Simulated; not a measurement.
# FeAsS (P2_1/c): Sb_S, q = 0, part 2 of 2

How does the lattice of FeAsS (P2_1/c) respond to Sb_S at charge 0, and which states lie at the filling edge? The model is a cell of 24 host atoms with 1 S taken out and 1 Sb put in.

Plane-wave PAW DFT, LDA; relaxation and single points of a defect supercell.

So far: The starting structure; Geometry, LDA.

### Step 2. Geometry, LDA (continued)

Level of this step: plane-wave PAW DFT, LDA; relaxation of all atoms of a defect supercell; PAW set soft_1.

Relaxation path:

```tsv
step	energy less that of the first step (eV)	largest force component (eV/Å)
1	0.0000	5.3259
2	-1.7537	0.7951
3	-1.8586	0.2577
4	-1.8665	0.2471
5	-1.8775	0.0284
6	-1.8778	0.0132
```

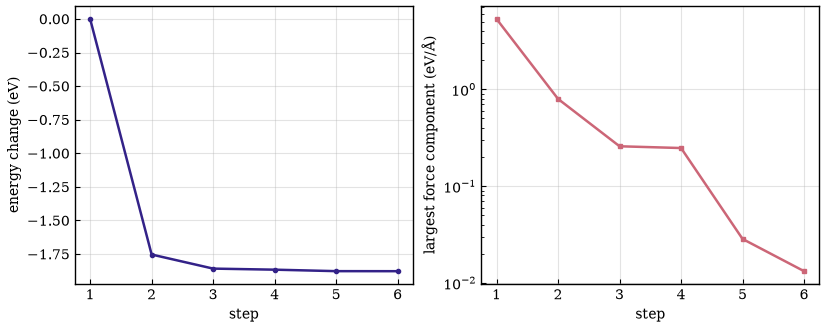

Energy and largest force along the relaxation.

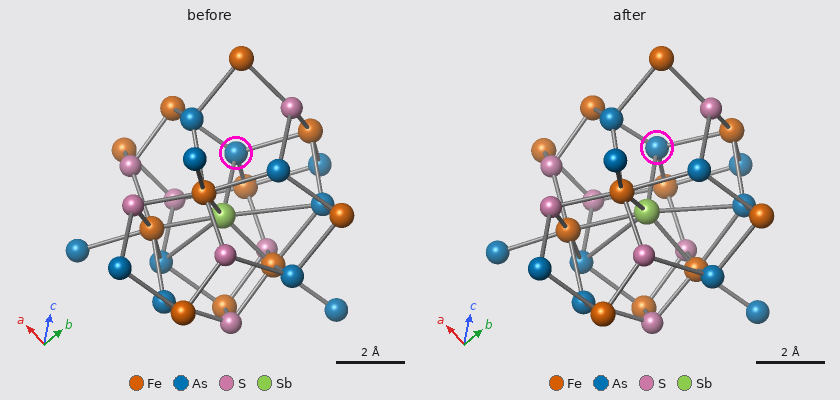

Before and after: the atoms that start within 5 Å of the centre. As11, which moves most, is ringed if it is among them.

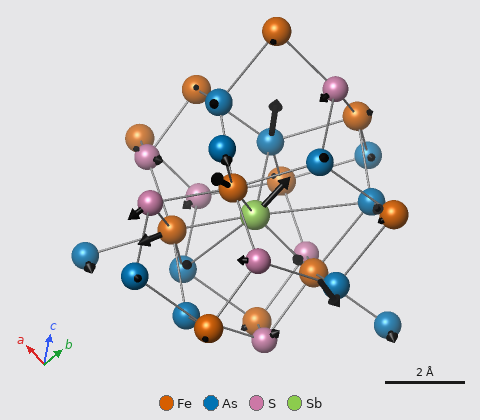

Displacements in the relaxation from the typed sites near the centre, exaggerated, the mean shift taken out; the longest in the cell stands for 0.22 Å.

The atoms that moved most (Å, from the sites as typed, ahead of the random displacement, the mean shift of all atoms taken out):

```tsv
atom	dx	dy	dz	length
As11	0.125	0.129	-0.125	0.218
Sb24	0.165	0.045	0.017	0.172
Fe1	0.031	-0.133	-0.100	0.169
Fe8	-0.063	0.055	0.140	0.163
Fe6	-0.113	0.017	0.006	0.114
S18	-0.076	-0.007	-0.003	0.077
As12	-0.017	-0.051	0.040	0.067
S19	-0.030	0.003	-0.057	0.064
```

The relaxed structure:

```xyz
24
Lattice="-2.1057 5.5442 5.2296 3.5086 0.0000 5.2021 5.6143 5.5442 -0.0275" Properties=species:S:1:pos:R:3 pbc="T T T"
Fe    4.3006    2.6939    6.1585
Fe    4.2734    8.3745    6.2456
Fe    2.7192    2.7264    4.1476
Fe    2.7303    8.2555    4.1581
Fe    3.8235    5.5933    1.5285
Fe    1.5806    5.6163    6.7705
Fe    5.3203    5.5072    3.6338
Fe    3.1545    5.5508    9.0135
As    2.8599    3.4818    1.8800
As    6.3462    9.0649    7.1275
As    5.3480    6.4129    5.7387
As   -0.4078    6.2335    5.9307
As    7.4048    4.8009    4.5454
As    1.8018    4.8120    4.5891
As    0.6584    2.0423    3.2655
As    4.1504    7.5829    8.5150
S     3.2951    6.2871    3.4923
S     1.1546    6.2834    8.7460
S     4.7026    3.5214    4.2176
S     4.6961    9.0906    4.2570
S     2.3184    2.0300    6.1687
S     2.3025    7.5475    6.1649
S     5.8150    4.7828    1.6976
Sb    3.8447    4.8500    6.9063
```

The largest force component ends at 0.0132 eV/Å, within the tolerance of 0.02 eV/Å. The energy fell by 1.88 eV, counted from the randomly displaced start.

Neighbours of Sb24 at the end:

```tsv
atom	distance (Å)
Fe8	2.325
Fe1	2.327
Fe6	2.394
As11	2.463
As9	2.876
As14	3.089
S19	3.119
S20	3.151
As16	3.186
S22	3.194
```

### Step 3. Levels and charges at this geometry

The relaxed structure is kept and the sampling changed to a 2×2×2 shifted mesh. This run also reports how far each state near the gap is spread, and the spin density at the nuclei.

The sampling is now a 2×2×2 shifted mesh.

Contents of q0_M1.point/input.yaml:

```yaml
crystal:
  checkpoint: "../q0_M1.relax.run"
  host: checkpoint
basis:
  ecutwfc: 420
  xc_grid: 2
hamiltonian:
  xc: lda
  pseudopotentials: { kind: paw, paw: { folder: soft_1 }, xc_functional: pbe }
kpoints:
  mp_grid: { grid: [2, 2, 2], shift: [0.5, 0.5, 0.5] }
magnetization:
  spin_polarized: true
  initial_magnetization: 1
  spin_locking: { lock_magnetization: hard }
scf:
  occupations: { method: fermi_dirac, width: 0.01 }
  max_iter: 60
output:
  forces: true
  eigenvalues: true
  charged_corrections:
    epsilon: [[21.97, 0.0, -0.06], [0.0, 24.24, 0.0], [-0.06, 0.0, 22.15]]
    static_epsilon: [[32.93, 0.0, -0.44], [0.0, 35.91, 0.0], [-0.44, 0.0, 34.34]]
    defect_position: [0.518712, 0.804266, 0.347379]
  eigenstates: { localisation: true }
  populations: true
  efg: {}
  band_densities: [{ bands: [v1, v1] }, { bands: [c1, c1] }]
  write_density: true
  write_potential: true
  volumetric_format: npy
checkpoint:
  write: "../q0_M1.point.run"
  compress: false
  write_wavefunctions: false
  write_every: 100000
```

The run is started by

```bash
$ dft run input.yaml --threads 4 --pin off --max-ram 15073MiB --backend cpu --events-out ev --progress --plain --runs-dir out
```

Numbers of over 12 decimals in the logs are rounded to 6 here.

The program printed:

```text
[...]
crystal.checkpoint: the structure is that of <dir>, a `relax` run, at its step 6: its result, under lda at a charge of 0 e; 24 atoms read, 1 with a starting moment; this run starts in the magnetic order that was found there; [...]
Sb: output.efg is read without spin–orbit coupling, which moves field gradients at and beside such atoms by some per cent and up to a factor of two; PAW files take it under magnetization.noncollinear and magnetization.spin_orbit
[...]
Crystal: 24 atoms, lattice volume = 324.920 Å³
Basis set: ecut = 420 eV, 6375 PW (Γ), exchange–correlation on 108×90×108 points (8 copies of the dense FFT grid, shifted against one another)
Bands: 184, of which v1, the nominal top of the filled ones, is band 153 counted from 1 (152 counted from 0)
Symmetry: 1 space group operations
[...]
k-points: 4 of 8 (time reversal used)
[...]
Starting moments: Σ|m| = 1 μB on 1 of 24 sites
[...]
SCF iter   1: F=—  HF=-85970.436300 eV  |F-HF|=—  |Δ(HF+E_count)|=         —  Δρ=3.64e-2 (↑3.50e-2 ↓3.64e-2)  dr2=1.64e1  dr2_m=6.51e-1  M=1.000 μB ∫|m|=1.224 μB  β_m=0.30  ethr=3.10e-3  ⟨swp⟩=6.8  Hψ=5798  notcnv=0  defer=2
[...]
spin=Collinear: Kerker preconditioning applied to the charge; magnetization (m = ρ↑ − ρ↓) channel mixes plain (no charge-response kernel on spin).
SCF iter   2: F=—  HF=-85973.032220 eV  |F-HF|=—  |Δ(HF+E_count)|=    2.60e0  Δρ=2.74e-2 (↑2.74e-2 ↓2.70e-2)  dr2=1.41e1  dr2_m=3.08e-1  M=1.000 μB ∫|m|=1.202 μB  β_m=0.64  ethr=3.10e-3  ⟨swp⟩=2.0  Hψ=1754  notcnv=0  defer=191
[...]
SCF iter  19: F=-85984.947621 eV  HF=-85984.947621 eV  |F-HF|=3.87e-8  |Δ(HF+E_count)|=  8.73e-10  Δρ=1.82e-6 (↑1.24e-6 ↓1.82e-6)  dr2=3.83e-8  dr2_m=4.02e-10  M=1.000 μB ∫|m|=1.097 μB  ethr=7.35e-12  ⟨swp⟩=14.5  Hψ=11976  notcnv=0
SCF 1 converged in 19 iterations: F = -85984.947621 eV  dr2 = 3.83e-8
[...]
SCF converged after 19 iterations
[...]
Magnetization: 1.0000 μB (153.0000 up, 152.0000 down)
Absolute magnetization: 1.0980 μB (∫|ρ↑−ρ↓|, with the PAW one-centre terms)
[...]
Per-site moments (μB) at R_I (Å): [(0.245225, 0.862331), (0.099300, 0.882268), (0.118102, 0.881860), [... 21 left out ...]
Free energy (F): -85984.947621 eV
[...]
Internal energy: -85984.942949 eV  (E = F + TS)
E sigma→0 (E₀):  -85984.945285 eV
Entropy (-TS):   -0.004672 eV (-0.195 meV/atom)
Fermi energy:    14.815505 (↑ 15.240897, ↓ 14.759126) eV
[...]
--- Forces (eV/Å), atoms counted from 1 ---
  atom   1  Fe     0.16728734    -0.01020409     0.13979192
  atom   2  Fe     0.05815815     0.10170882     0.13915562
  [... 3 atoms left out ...]
  atom   6  Fe     0.00362399     0.15339594     0.23681839
  [... 1 atom left out ...]
  atom   8  Fe     0.05189174    -0.19693837    -0.12231669
  atom   9  As     0.10277695    -0.12864313     0.29055352
  [... 1 atom left out ...]
  atom  11  As     0.28255326     0.25170904     0.17087160
  [... 2 atoms left out ...]
  atom  14  As    -0.22516038    -0.10838278    -0.33077191
  [... 4 atoms left out ...]
  atom  19  S      0.15497911    -0.07423756     0.36797406
  atom  20  S      0.09987499     0.02953625     0.33994681
  [... 1 atom left out ...]
  atom  22  S     -0.13826858     0.03116500    -0.38956366
  [... 1 atom left out ...]
  atom  24  Sb    -0.61298050    -0.14434345    -0.08482504
  max |Σ_I F_I| component: 2.45e-5 eV/Å
--- PAW observables at the nuclei: V_zz in 10²¹ V/m², potentials from the cell's mean, atoms counted from 1 ---
  atom   1  Fe V_zz =    -8.062009   η = 0.6216   by run symmetry: allowed
            electrostatic potential = -3210.599748 V   contact ρ = 101569.394966 e/Å³   contact ρ_s (e/Å³): all electrons -0.138955, valence +0.483177
  [... 8 lines on atoms farther from the defect left out ...]
  atom   6  Fe V_zz =    +3.180343   η = 0.6825   by run symmetry: allowed
[...]
atom   8  Fe V_zz =    +4.601467   η = 0.3320   by run symmetry: allowed
[...]
atom   9  As V_zz =   +18.211406   η = 0.3891   by run symmetry: allowed
[...]
atom  11  As V_zz =    +7.693925   η = 0.6295   by run symmetry: allowed
[...]
atom  14  As V_zz =   +20.193107   η = 0.4669   by run symmetry: allowed
[...]
atom  19  S  V_zz =    -5.207930   η = 0.4146   by run symmetry: allowed
[...]
atom  20  S  V_zz =    -5.151821   η = 0.4569   by run symmetry: allowed
[...]
atom  22  S  V_zz =    -5.172693   η = 0.6282   by run symmetry: allowed
[...]
atom  24  Sb V_zz =   -25.802152   η = 0.6889   by run symmetry: allowed
[...]
--- Band table (eV; the first three rows and the last of 8) ---
[...]
[... further k-points left out ...]
--- Löwdin populations: 24 sites ---
  site symbol       q [e]    m [muB]
     0     Fe     15.7437     0.2654
     1     Fe     15.7037     0.1065
  [... 3 atoms left out ...]
     5     Fe     15.7648     0.1294
  [... 1 atom left out ...]
     7     Fe     15.7667     0.1041
     8     As     15.0460    -0.0033
  [... 1 atom left out ...]
    10     As     15.1260     0.0351
  [... 2 atoms left out ...]
    13     As     15.0462     0.0030
  [... 4 atoms left out ...]
    18      S      5.9397    -0.0015
    19      S      5.9458    -0.0010
  [... 1 atom left out ...]
    21      S      5.9428    -0.0009
  [... 1 atom left out ...]
    23     Sb     14.6845     0.0536
  spilling = 0.008470 (of n_electrons = 305.000000)
--- Band densities, each state counted as filled ---
  window                                       electrons  max residual (eV)  cut levels
  bands: [v1, v1]                    1.000000 + 1.000000             5.6e-5           0
  bands: [c1, c1]                    1.000000 + 1.000000             6.4e-5           0
```

Wall time 1.7 min (4 threads of Arm Neoverse N1, shared host); peak memory 1.6 GiB.

Under LDA at a 2×2×2 shifted mesh the largest force component on this structure is 0.61 eV/Å, so it isn't at rest in these settings.

From eigenstates.tsv, first k-point; energies on the run's zero. The participation number counts the atoms that a state is spread over, of 24; bands count from 0.

```tsv
spin	band	energy (eV)	occupation	participation	largest share on	share
down	146	14.273	1.00	15.4	Fe4	0.11
down	147	14.294	1.00	10.5	Fe3	0.17
down	148	14.393	1.00	11.7	Fe5	0.15
down	149	14.500	1.00	9.5	Fe5	0.20
down	150	14.549	1.00	12.6	Fe2	0.13
down	151	14.606	1.00	10.3	Fe6	0.18
down	152	14.854	0.00	11.2	Fe1	0.21
down	153	15.677	0.00	11.1	Fe2	0.15
down	154	15.781	0.00	13.9	Fe1	0.11
down	155	15.929	0.00	14.1	Fe5	0.12
down	156	16.028	0.00	14.3	Fe4	0.11
up	147	14.222	1.00	14.6	Fe4	0.14
up	148	14.324	1.00	11.6	Fe5	0.15
up	149	14.419	1.00	11.2	Fe5	0.16
up	150	14.469	1.00	12.8	Fe6	0.13
up	151	14.519	1.00	11.7	Fe8	0.14
up	152	14.727	1.00	13.4	Fe1	0.15
up	153	15.611	0.00	11.4	Fe2	0.15
up	154	15.715	0.00	14.2	Fe1	0.11
up	155	15.878	0.00	14.1	Fe5	0.12
up	156	15.962	0.00	12.1	Fe1	0.15
up	157	16.030	0.00	13.5	Fe5	0.15
```

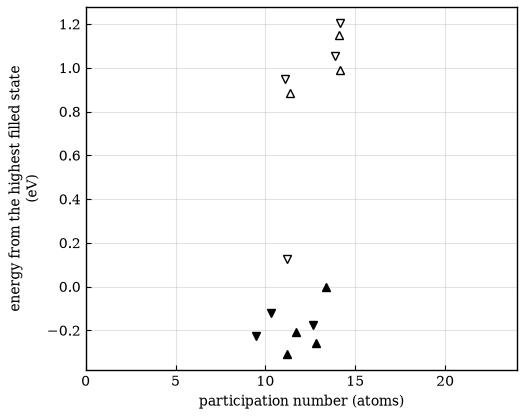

States next to the filling edge at the first k-point: energy against spread. Filled marks are occupied, open marks empty; triangles up and down are the spins.

Löwdin populations of the atoms near the centre, and their excess over far atoms of the same element, which can also hold differences between inequivalent host sites (the log counts sites from 0):

```tsv
atom	distance from the centre (Å)	electrons	excess
Sb24	0.17	14.685	-
Fe6	2.25	15.765	0.059
Fe1	2.31	15.744	0.037
Fe8	2.32	15.767	0.060
As11	2.59	15.126	0.112
As14	2.97	15.046	0.032
As9	3.00	15.046	0.032
S20	3.09	5.946	-0.010
```

The largest moments in the atoms' spheres: Fe1 0.25, Fe6 0.12, Fe3 0.12, Fe2 0.10, Fe8 0.10, Fe4 0.05 μB.

Isotropic hyperfine couplings from the contact spin densities (Fermi contact term with core polarisation, no dipolar part), the largest:

```tsv
atom	isotope	distance from the centre (Å)	contact spin density (e/Å³)	A (MHz)
As12	75As	4.44	0.262	29.8
Sb24	121Sb	0.17	0.0924	14.7
As10	75As	3.23	-0.0861	-9.8
As16	75As	3.26	0.0634	7.2
As14	75As	2.97	-0.0559	-6.4
As11	75As	2.59	0.0392	4.5
As9	75As	3.00	-0.0330	-3.8
Fe1	57Fe	2.31	-0.139	-3.0
Fe8	57Fe	2.32	0.0944	2.0
S22	33S	3.16	-0.0393	-2.0
```

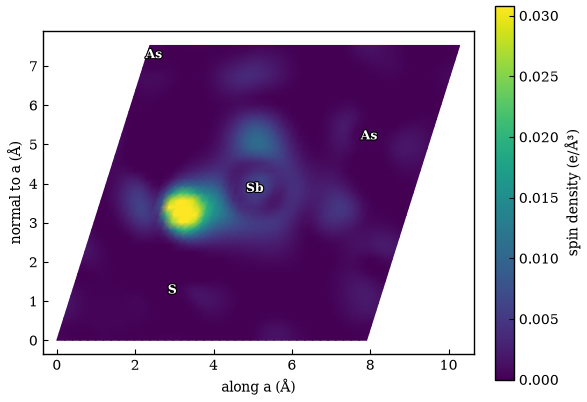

Spin density in the ac plane at fractional y = 0.804, through the centre, with atoms of As and S and Sb within 0.45 Å of it.

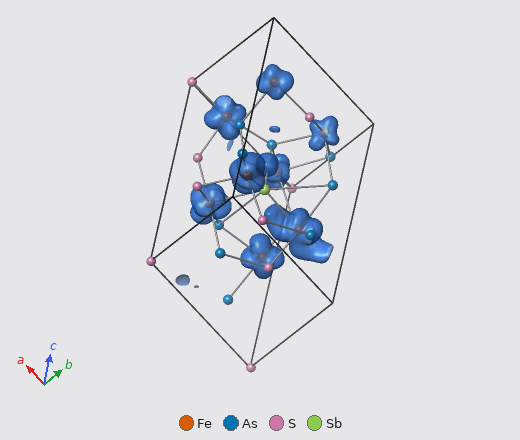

Surface of spin density = 0.0099 e/Å³, which holds about 70 % of the integral of its size. Bonds to atoms that aren't drawn are left out.

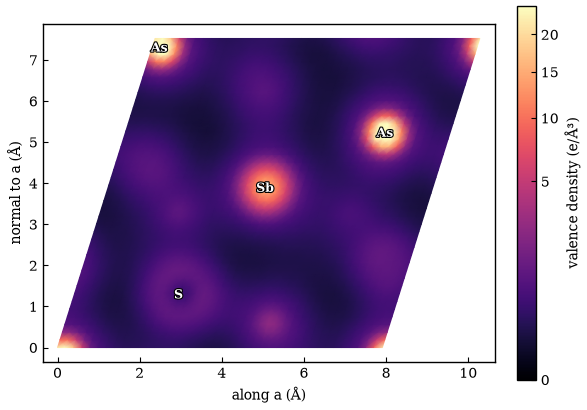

Valence density in the ac plane at fractional y = 0.804, through the centre, with atoms of As and S and Sb within 0.45 Å of it. It is the smooth field of the valence electrons, not physical close to the nuclei. The colour scale is stretched toward low values.

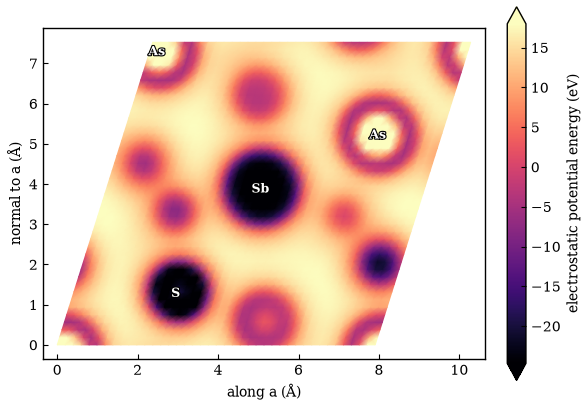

Electrostatic potential energy in the ac plane at fractional y = 0.804, through the centre, with atoms of As and S and Sb within 0.45 Å of it. With pseudopotentials it is smooth inside the atoms' cores, unlike the true potential.

### Step 4. A series in cutoff

q0_M1.s0/input.yaml, as its differences from q0_M1.point/input.yaml of step 3:

```diff
@@ -4,3 +4,3 @@
 basis:
-  ecutwfc: 420
+  ecutwfc: 200
   xc_grid: 2
@@ -25,11 +25,4 @@
     defect_position: [0.518712, 0.804266, 0.347379]
-  eigenstates: { localisation: true }
-  populations: true
-  efg: {}
-  band_densities: [{ bands: [v1, v1] }, { bands: [c1, c1] }]
-  write_density: true
-  write_potential: true
-  volumetric_format: npy
 checkpoint:
-  write: "../q0_M1.point.run"
+  write: "../q0_M1.s0.run"
   compress: false
```

Single points on the same structure, on Arm Neoverse N1, shared host:

```tsv
setting	threads	energy less the last (eV)	largest force (eV/Å)	SCF cycles	time	peak memory (GiB)
200	4	148.9702	1.299	18	37 s	0.80
300	4	3.4776	0.613	18	58 s	1.1
520	4	0.0152	0.613	19	2 min	2.0
600	4	0.0080	0.613	19	2.5 min	2.3
700	4	0.0016	0.613	19	3.1 min	2.8
800	4	0.0000	0.613	19	3.9 min	3.3
```

From the caveats of place-levels on the LDA run of this state at a 2×2×2 shifted mesh, each cut to its opening words:

- charge 0 (1 μB): its alignment with the host at atomic sites is doubtful: the mean over the far sites moves by -0.0729 eV from their farther parts to their nearer, more than [...]
- charge 0 (1 μB): its displacements don't fall off away from the defect: farther atoms stand 0.038 Å off the host's places
- charge 0 (1 μB): it set out from the moments of a save, which an earlier run chose
- charge 0 (1 μB): its moments are held at its close (magnetization.spin_locking), by a field of 0.056 eV a Bohr magneton, and its energy and levels are of the state that this [...]

### Step 5. What came out

```
charge                                                                 : 0
total moment                                                           : 1.00 μB, locked in the input
energy gained in the first finished relaxation of this state as set up : 1.88 eV, from the randomly displaced start
largest displacement from the ideal sites                              : 0.22 Å
neighbours of Sb24                                                     : Fe 2.33, Fe 2.33, Fe 2.39, As 2.46, As 2.88, As 3.09, S 3.12 Å
move of Sb24 off its site                                              : 0.17 Å
states at the filling edge                                             : filled in part
largest moment in an atom's sphere                                     : 0.25 μB on Fe1
```

At charge 0 the cell relaxes by 1.88 eV from its start (a figure that depends in part on that start) in its first finished relaxation; after the last one (LDA) atoms stand up to 0.22 Å from the ideal sites. place-levels (LDA) holds charge 0 at 1 μB, and puts (+1/0) at -0.04 eV and (0/−1) at 0.12 eV above the valence top, with a gap of 0.79 eV. The energy fell by 1.878 eV from the randomly displaced start; against the sites as typed, As11 ends farthest off, by 0.22 Å, once the mean shift is taken out. Under LDA at a 2×2×2 shifted mesh, some levels at the filling edge are filled in part, under a smearing of 0.01 eV. Keep in mind: the images are only 6.3 Å apart; LDA makes the gap too small and tends to spread out bound carriers; spin–orbit coupling, which can matter with heavy atoms, is left out; force components of up to 0.61 eV/Å remain in a run at the final settings.

[Logs are printed without paths, hosts, clocks, repeated set-up lines and the standing remarks that a program may print on its own settings, such as how far it seeks lower states.]

[Hosts, paths, dates, database ids (printed as entryN), source tags and the programs' standing remarks are cut or masked in the printed files.]

[A defect's name tells the site on which it was built; relaxed atoms can leave that site.]

[For some hosts the program warned that the k-mesh of the response run may be too coarse for force constants and the static dielectric constant; such warnings are not shown here.]
